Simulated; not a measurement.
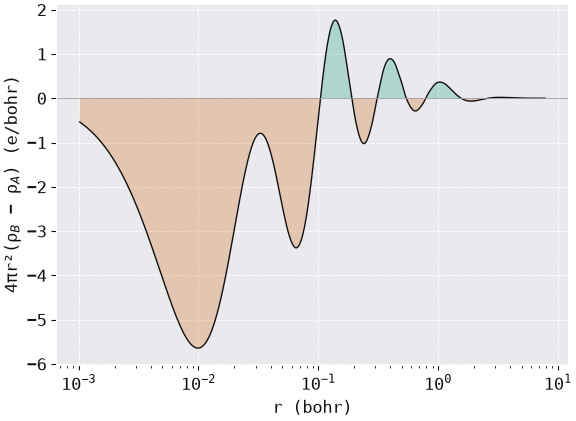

The In²⁺ ion in [Kr] 4d10 5s1 was computed at two levels of relativity: the Dirac run; the non-relativistic run. Computed with the in-house radial solver. Models: Dirac Kohn-Sham, PBE, spin-unpolarised, spherical densities, finite nucleus and non-relativistic Kohn-Sham, PBE, spin-unpolarised, spherical densities, point nucleus.

The plot shows the radial density of run B less that of run A; on the logarithmic r axis, areas aren't charges.

Question: Which run is A and which is B? Where does the charge move?

Answer: A is the Dirac run; B is the non-relativistic run. B holds 0.41 electrons more than A where the difference is positive (most at r = 0.14 bohr) and 0.41 electrons fewer where it is negative (most at r = 0.0099 bohr), with no net change. Relativity draws the inner s and p1/2 density in, so the more relativistic run gains charge close to the nucleus.

Run times: of two timed runs behind this, the shorter needed 0.12 s of wall time and the longer 0.15 s, on one thread of Arm Neoverse N1. The hosts were shared with other jobs, which can slow a run.
